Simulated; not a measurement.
# SnO₂: conductivity and thermopower by direction

SnO₂ in the hexagonal space group P6₃/mmc, with a = 3.191 Å and c = 12.585 Å. The plot compares the c axis with directions perpendicular to it, at 300 K. Bands from the unnamed code (PBEsol, 18 × 18 × 4 k-points) were interpolated to a fine mesh. The Boltzmann equation is solved for rigid bands with a constant relaxation time τ. The cell was relaxed with the same functional.

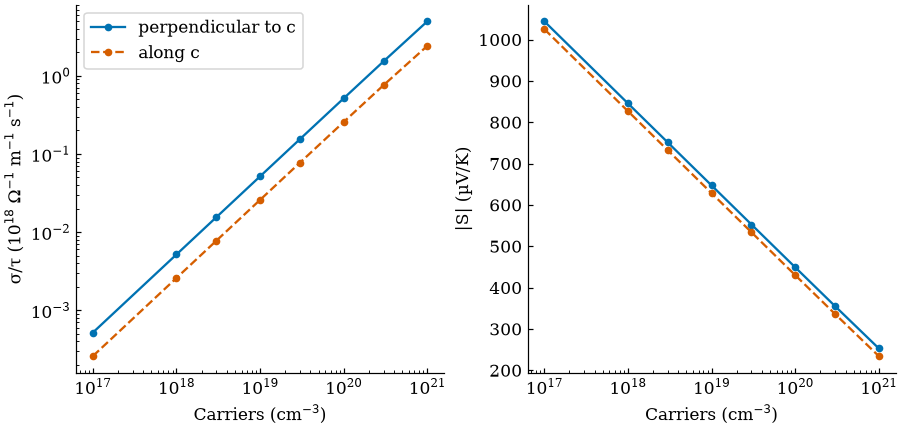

At 10²⁰ holes per cm³ σ/τ is 2.0 times as large perpendicular to c as along it, while |S| differs by 19 µV/K (449 perpendicular to c, 430 along it). That is typical of a band with unequal masses: the masses set the conductivity in each direction, while the Seebeck coefficient depends mainly on where the Fermi level lies. The ratio is that of σ/τ; a relaxation time that depends on direction would change it. Spin–orbit coupling is left out; it would split the bands at the edges, which can change the curves for holes most. This is not the usual form of SnO₂, which has the space group P4₂/mnm.

Values given without a source come from calculations.

Wall times in the study that this comes from, which may hold more runs than are used here (unnamed code, PBEsol, SnO2, 6 atoms, cutoff 600 eV), all on 4 threads of Arm Neoverse V1, shared host:

| run | k-mesh | dense mesh | runs | wall time |
| --- | --- | --- | --- | --- |
| SCF | 6×6×2 | – | 1 | 1.4 s |
| cell relaxation | 9×9×2 | – | 3 | 5.6 to 26 s each |
| SCF, dense-mesh levels and bands, from a saved state | 9×9×2 | 18×18×4 | 1 | 12 s |
| SCF and states at listed k-points, from a saved state | 9×9×2 | – | 3 | 3.2 to 11 s each |

Each time is that of one step. Some steps read the files of earlier runs, which need not all be listed here.
